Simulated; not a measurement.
# Cd_Al (0) in a 72-atom cell of AlN (P6_3mc), part 2 of 2

Wanted: the geometry of Cd_Al at charge 0 in AlN (P6_3mc), and the states that it brings. We take a cell of 72 host atoms with 1 Al taken out and 1 Cd put in.

Plane-wave PAW DFT, r2SCAN; relaxation and single points of a defect supercell.

So far: The structure; Relaxation, r2SCAN.

## 2. Relaxation, r2SCAN (continued)

Level of this step: plane-wave PAW DFT, r2SCAN; relaxation of all atoms of a defect supercell; PAW set soft_1.

Relaxation path:

| step | energy less that of the first step (eV) | largest force component (eV/Å) |
| --- | --- | --- |
| 1 | 0.0000 | 7.7871 |
| 2 | -3.9419 | 2.1799 |
| 3 | -4.7390 | 1.2130 |
| 4 | -4.8731 | 0.4551 |
| 5 | -4.8973 | 0.0860 |
| 6 | -4.8997 | 0.0144 |
| 7 | -4.8997 | 0.0144 |

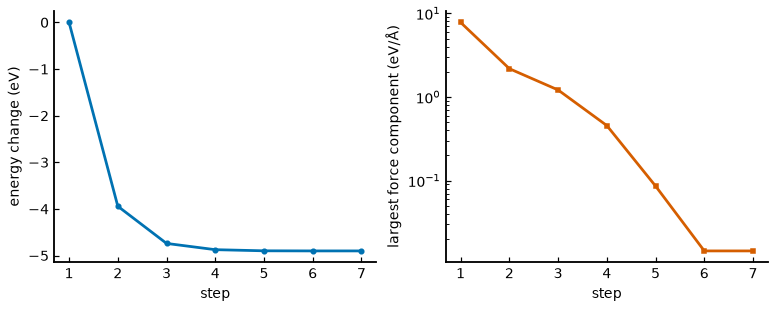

Energy and largest force along the relaxation.

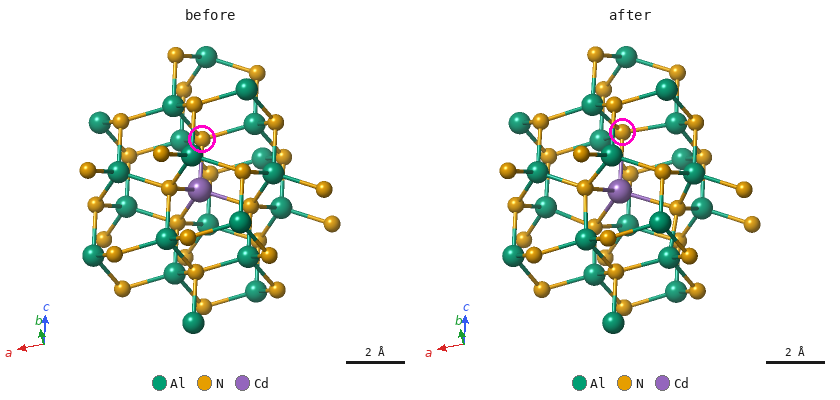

Before and after: the atoms that start within 5 Å of the centre. N40, which moves most, is ringed if it is among them.

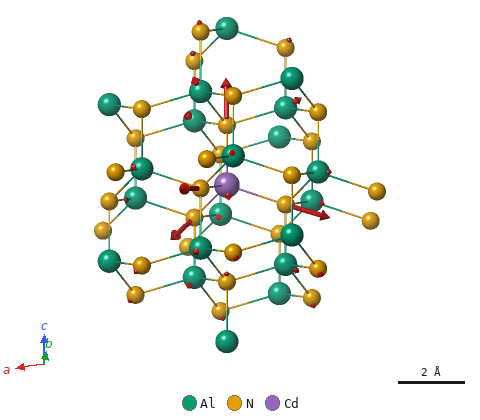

Displacements in the relaxation from the typed sites near the centre, exaggerated, the mean shift taken out; the longest in the cell stands for 0.27 Å.

The atoms that moved most (Å, from the sites as typed, ahead of the random displacement, the mean shift of all atoms taken out):

| atom | dx | dy | dz | length |
| --- | --- | --- | --- | --- |
| N40 | 0.005 | 0.000 | 0.270 | 0.270 |
| N43 | 0.002 | 0.242 | -0.068 | 0.252 |
| N11 | -0.207 | -0.122 | -0.070 | 0.250 |
| N35 | 0.197 | -0.114 | -0.066 | 0.237 |
| Al37 | 0.047 | -0.027 | 0.038 | 0.066 |
| Al45 | 0.001 | 0.054 | 0.037 | 0.066 |
| Al13 | -0.045 | -0.027 | 0.035 | 0.063 |
| Cd34 | -0.008 | 0.005 | -0.042 | 0.043 |

The largest force component ends at 0.0144 eV/Å, within the tolerance of 0.02 eV/Å. The energy fell by 4.90 eV, counted from the randomly displaced start.

Neighbours of Cd34 at the end:

| atom | distance (Å) |
| --- | --- |
| N35 | 2.121 |
| N11 | 2.122 |
| N43 | 2.122 |
| N40 | 2.212 |
| N36 | 3.012 |
| Al41 | 3.068 |
| Al9 | 3.069 |
| Al33 | 3.075 |
| Al10 | 3.128 |
| Al42 | 3.128 |

## 3. Single point on the relaxed structure

Defect states can disperse in a cell of this size, so the energy is taken again at a 2×2×2 shifted mesh, on the relaxed structure. This run also reports how far each state near the gap is spread, and the spin density at the nuclei.

The sampling is now a 2×2×2 shifted mesh.

File q0_M1.point/input.yaml:

```yaml
crystal:
  checkpoint: "../q0_M1.relax.run"
  host: checkpoint
basis:
  ecutwfc: 500
  xc_grid: 2
hamiltonian:
  xc: r2scan
  pseudopotentials: { kind: paw, paw: { folder: soft_1 } }
kpoints:
  mp_grid: { grid: [2, 2, 2], shift: [0.5, 0.5, 0.5] }
magnetization:
  spin_polarized: true
  initial_magnetization: 1
  spin_locking: { lock_magnetization: hard }
scf:
  occupations: { method: fermi_dirac, width: 0.01 }
  max_iter: 100
output:
  forces: true
  eigenvalues: true
  charged_corrections:
    epsilon: [4.49, 4.49, 4.72]
    static_epsilon: [8.15, 8.15, 9.65]
    defect_position: [0.444444, 0.555556, 0.499602]
  eigenstates: { localisation: true }
  populations: true
  efg: {}
checkpoint:
  read: "../q0_M1.relax.run"
  write: "../q0_M1.point.run"
  compress: false
  write_wavefunctions: false
  write_every: 100000
```

Started as:

```console
$ dft run input.yaml --threads 4 --pin off --max-ram 7536MiB --backend cpu --events-out ev --progress --plain --runs-dir out
```

Numbers of over 12 decimals in the logs are rounded to 6 here.

Output:

```text
[...]
crystal.checkpoint: the structure is that of <dir>, a `relax` run, at its step 7: its result, under r2scan at a charge of 0 e; 72 atoms read, 0 with a starting moment; crystal.structure_sha256 for this input is
Cd: output.efg is read without spin–orbit coupling, which moves field gradients at and beside such atoms by some per cent and up to a factor of two; PAW files take it under magnetization.noncollinear and magnetization.spin_orbit
[...]
Crystal: 72 atoms, lattice volume = 748.907 Å³
Basis set: ecut = 500 eV, 18913 PW (Γ), exchange–correlation on 144×144×150 points (8 copies of the dense FFT grid, shifted against one another)
Bands: 225, of which v1, the nominal top of the filled ones, is band 153 counted from 1 (152 counted from 0)
Symmetry: 1 space group operations
[...]
k-points: 4 of 8 (time reversal used)
[...]
Stability of the state it starts from, as read at its close in the collinear treatment: not read, because the mixer in use, unlike msr1, does not test its closes by its own steps (another_mixer); its run was given moments
Starting moments: Σ|m| = 1 μB on 72 of 72 sites; this step starts from the density that it was given
[...]
SCF iter  14: F=-41146.740266 eV  HF=-41146.740266 eV  |F-HF|=8.37e-10  |Δ(HF+E_count)|=   6.76e-9  Δρ=7.71e-7 (↑5.78e-7 ↓7.71e-7)  dr2=8.26e-9  dr2_τ=1.21e-10  dr2_m=5.05e-10  M=1.000 μB ∫|m|=1.169 μB  ethr=2.14e-11  ⟨swp⟩=3.0  Hψ=4096  notcnv=0
SCF 1 converged in 14 iterations: F = -41146.740266 eV  dr2 = 8.26e-9
[...]
this state was not tested for a lower state beside it, because the mixer in use, unlike msr1, does not test its closes by its own steps (another_mixer; see scf.mixing.algorithm and scf.lower_state_search)
SCF converged after 14 iterations
Magnetization: 1.0000 μB (153.0000 up, 152.0000 down)
Absolute magnetization: 1.1737 μB (∫|ρ↑−ρ↓|, with the PAW one-centre terms)
[...]
Per-site moments (μB) at R_I (Å): [(3.8928887018404275e-5, 0.776740), (-5.533855228756549e-5, 0.753961), (0.00152788, 0.778299), [... 69 left out ...]
Free energy (F): -41146.740266 eV
[...]
Internal energy: -41146.738226 eV  (E = F + TS)
E sigma→0 (E₀):  -41146.739246 eV
Entropy (-TS):   -0.002040 eV (-0.028 meV/atom)
Fermi energy:    7.665227 (↑ 10.024867, ↓ 7.665227) eV
[...]
--- Forces (eV/Å), atoms counted from 1 ---
  atom   1  Al     0.02433590    -0.01714594    -0.03174228
  atom   2  Al    -0.03136132    -0.01703556     0.00604729
  [... 6 atoms left out ...]
  atom   9  Al     0.02923711    -0.02611914    -0.05048821
  [... 1 atom left out ...]
  atom  11  N      0.00411057     0.06440780    -0.05005121
  [... 1 atom left out ...]
  atom  13  Al     0.10091605     0.01861112     0.00777971
  [... 19 atoms left out ...]
  atom  33  Al     0.03636627    -0.01691905    -0.06350247
  atom  34  Cd    -0.02584525     0.00438866     0.07554041
  atom  35  N      0.09196547    -0.06387075    -0.01604903
  atom  36  N     -0.04413212     0.02812437     0.05842579
  [... 3 atoms left out ...]
  atom  40  N     -0.03508231     0.01603411     0.00803210
  atom  41  Al     0.03122238    -0.00819520    -0.04333501
  [... 1 atom left out ...]
  atom  43  N     -0.05067773    -0.03285786    -0.05025081
  [... 29 atoms left out ...]
  max |Σ_I F_I| component: 1.73e-2 eV/Å
--- PAW observables at the nuclei: V_zz in 10²¹ V/m², potentials from the cell's mean, atoms counted from 1 ---
  [... 16 lines on atoms farther from the defect left out ...]
  atom   9  Al V_zz =    +0.580402   η = 0.0232   by run symmetry: allowed
            electrostatic potential = -1231.233145 V   contact ρ = 10108.215204 e/Å³   contact ρ_s (e/Å³): all electrons -0.001230, valence -0.002807
  [... 2 lines on atoms farther from the defect left out ...]
  atom  11  N  V_zz =    +2.171724   η = 0.2897   by run symmetry: allowed
[...]
atom  13  Al V_zz =    +1.249461   η = 0.0587   by run symmetry: allowed
[...]
atom  33  Al V_zz =    +0.554779   η = 0.1089   by run symmetry: allowed
[...]
atom  34  Cd V_zz =   +19.546627   η = 0.0561   by run symmetry: allowed
[...]
atom  35  N  V_zz =    +2.654872   η = 0.2234   by run symmetry: allowed
[...]
atom  36  N  V_zz =    +0.338828   η = 0.0536   by run symmetry: allowed
[...]
atom  40  N  V_zz =    +7.630466   η = 0.0023   by run symmetry: allowed
[...]
atom  41  Al V_zz =    +0.590178   η = 0.1305   by run symmetry: allowed
[...]
atom  43  N  V_zz =    +2.510830   η = 0.2427   by run symmetry: allowed
[...]
--- Band table (eV; the first three rows and the last of 8) ---
[...]
[... further k-points left out ...]
--- Löwdin populations: 72 sites ---
  site symbol       q [e]    m [muB]
     0     Al      1.8635    -0.0006
     1     Al      1.8888    -0.0029
  [... 6 atoms left out ...]
     8     Al      1.8924    -0.0022
  [... 1 atom left out ...]
    10      N      6.1361     0.0752
  [... 1 atom left out ...]
    12     Al      1.8846    -0.0138
  [... 19 atoms left out ...]
    32     Al      1.8918    -0.0028
    33     Cd     18.4216     0.0297
    34      N      6.1240     0.1075
    35      N      6.0620     0.0208
  [... 3 atoms left out ...]
    39      N      5.9516     0.4807
    40     Al      1.8924    -0.0026
  [... 1 atom left out ...]
    42      N      6.1278     0.0954
  [... 29 atoms left out ...]
  spilling = 0.008321 (of n_electrons = 305.000000)
```

It took 4.3 min on 4 threads of Arm Neoverse V1, shared host; peak memory 4.7 GiB.

The column dr2 measures how far the density is from self-consistency, as an energy; F and HF (Harris–Foulkes) agree once it is small.

Under r2SCAN at a 2×2×2 shifted mesh the largest force component on this structure is 0.10 eV/Å, so it isn't at rest in these settings.

States next to the filling edge at the first k-point, on the run's own zero (eigenstates.tsv). The participation number counts the atoms that a state is spread over, of 72; bands count from 0.

| spin | band | energy (eV) | occupation | participation | largest share on | share |
| --- | --- | --- | --- | --- | --- | --- |
| down | 146 | 6.697 | 1.00 | 43.6 | N52 | 0.04 |
| down | 147 | 6.764 | 1.00 | 33.3 | N36 | 0.08 |
| down | 148 | 6.821 | 1.00 | 39.6 | N27 | 0.05 |
| down | 149 | 6.879 | 1.00 | 39.2 | N11 | 0.06 |
| down | 150 | 7.154 | 1.00 | 10.4 | N11 | 0.20 |
| down | 151 | 7.515 | 1.00 | 7.7 | N35 | 0.27 |
| down | 152 | 7.725 | 0.00 | 6.4 | N40 | 0.36 |
| down | 153 | 13.069 | 0.00 | 42.6 | Cd34 | 0.08 |
| down | 154 | 13.149 | 0.00 | 66.2 | Al61 | 0.02 |
| down | 155 | 13.193 | 0.00 | 63.8 | Al38 | 0.03 |
| down | 156 | 13.406 | 0.00 | 63.2 | Al22 | 0.03 |
| up | 147 | 6.708 | 1.00 | 37.5 | N43 | 0.07 |
| up | 148 | 6.793 | 1.00 | 39.2 | N27 | 0.05 |
| up | 149 | 6.835 | 1.00 | 38.3 | N11 | 0.05 |
| up | 150 | 6.987 | 1.00 | 20.8 | N11 | 0.15 |
| up | 151 | 7.095 | 1.00 | 15.7 | N43 | 0.17 |
| up | 152 | 7.354 | 1.00 | 7.9 | N35 | 0.27 |
| up | 153 | 12.970 | 0.00 | 27.3 | Cd34 | 0.13 |
| up | 154 | 13.139 | 0.00 | 65.9 | Al61 | 0.03 |
| up | 155 | 13.180 | 0.00 | 63.6 | Al38 | 0.03 |
| up | 156 | 13.396 | 0.00 | 63.7 | Al18 | 0.03 |
| up | 157 | 13.468 | 0.00 | 64.2 | Al57 | 0.03 |

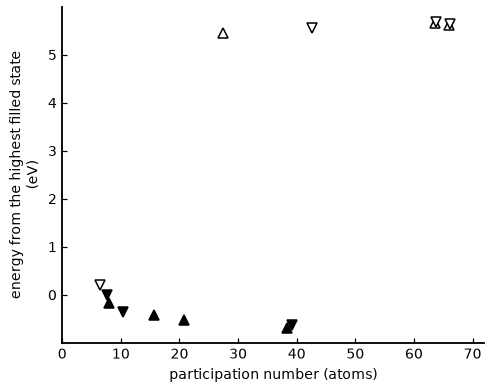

States next to the filling edge at the first k-point: energy against spread. Filled marks are occupied, open marks empty; triangles up and down are the spins.

Under r2SCAN at the first k-point of a 2×2×2 shifted mesh, the highest filled state is spin down, spread over 8 of 72 atoms, and the lowest empty one, 0.21 eV above it, is spin down, spread over 6 of 72 atoms.

Valence electrons by atom (Löwdin), nearest atoms first, with the excess over far atoms of the same element, which can also hold differences between inequivalent host sites (the log counts sites from 0):

| atom | distance from the centre (Å) | electrons | excess |
| --- | --- | --- | --- |
| Cd34 | 0.04 | 18.422 | - |
| N35 | 2.13 | 6.124 | 0.055 |
| N11 | 2.13 | 6.136 | 0.067 |
| N43 | 2.14 | 6.128 | 0.059 |
| N40 | 2.17 | 5.952 | -0.117 |
| N36 | 3.05 | 6.062 | -0.007 |
| Al9 | 3.10 | 1.892 | 0.030 |
| Al41 | 3.10 | 1.892 | 0.030 |

The largest moments in the atoms' spheres: N40 0.33, N35 0.07, N43 0.06, Cd34 0.06, N11 0.05, N15 0.04 μB.

Isotropic hyperfine couplings from the contact spin densities (Fermi contact term with core polarisation, no dipolar part), the largest:

| atom | isotope | distance from the centre (Å) | contact spin density (e/Å³) | A (MHz) |
| --- | --- | --- | --- | --- |
| Cd34 | 111Cd | 0.04 | -2.38 | 335.8 |
| N40 | 14N | 2.17 | 0.435 | 20.8 |
| Al13 | 27Al | 3.13 | -0.110 | -19.0 |
| Al37 | 27Al | 3.13 | -0.109 | -18.9 |
| Al45 | 27Al | 3.13 | -0.108 | -18.7 |
| Al38 | 27Al | 4.97 | 0.0380 | 6.6 |
| Al58 | 27Al | 3.14 | -0.0285 | -4.9 |
| Al26 | 27Al | 3.14 | -0.0270 | -4.7 |
| Al66 | 27Al | 3.14 | -0.0235 | -4.1 |
| Al42 | 27Al | 3.13 | -0.0230 | -4.0 |

From the caveats of place-levels on the r2SCAN run of this state at a 2×2×2 shifted mesh, each cut to its opening words:

- charge 0 (1 μB): its displacements don't fall off away from the defect: farther atoms stand 0.012 Å off the host's places
- charge 0 (1 μB): flagged: stability check not made

## 4. Summary of results

```yaml
charge: 0
total_moment: 1.00 μB, locked in the input
energy_gained_in_the_first_finished_relaxation_of_this_state_as_set_up: 4.90 eV, from the randomly displaced start
largest_displacement_from_the_ideal_sites: 0.27 Å
neighbours_of_cd34: N 2.12, N 2.12, N 2.12, N 2.21, N 3.01, Al 3.07, Al 3.07, Al 3.07, Al 3.13, Al 3.13 Å
move_of_cd34_off_its_site: 0.04 Å
highest_filled_state_at_the_first_k_point: spin down, spread over 8 of 72 atoms
lowest_empty_state_at_the_first_k_point: 0.21 eV above it, spin down, spread over 6 of 72 atoms
largest_moment_in_an_atom_s_sphere: 0.33 μB on N40
largest_contact_hyperfine_coupling: 336 MHz (111Cd, Cd34)
```

At charge 0 the cell relaxes by 4.90 eV from its start (a figure that depends in part on that start) in its first finished relaxation; after the last one (r2SCAN) atoms stand up to 0.27 Å from the ideal sites; at the first k-point the highest filled state is spread over 8 of 72 atoms and the lowest empty one lies 0.21 eV above it. place-levels (r2SCAN) holds charge 0 at 1 μB, and puts (+1/0) at 0.09 eV and (0/−1) at 0.68 eV above the valence top, with a gap of 4.88 eV. The energy fell by 4.900 eV from the randomly displaced start; against the sites as typed, N40 ends farthest off, by 0.27 Å, once the mean shift is taken out. What this leaves open: r2SCAN makes the gap too small and tends to spread out bound carriers; spin–orbit coupling, which can matter with heavy atoms, is left out; force components of up to 0.10 eV/Å remain in a run at the final settings.

[Logs are printed without paths, hosts, clocks, repeated set-up lines and the standing remarks that a program may print on its own settings, such as how far it seeks lower states.]

[Hosts, paths, dates, database ids (printed as entryN), source tags and the programs' standing remarks are cut or masked in the printed files.]

[A defect's name tells the site on which it was built; relaxed atoms can leave that site.]

[For some hosts the program warned that the k-mesh of the response run may be too coarse for force constants and the static dielectric constant; such warnings are not shown here.]
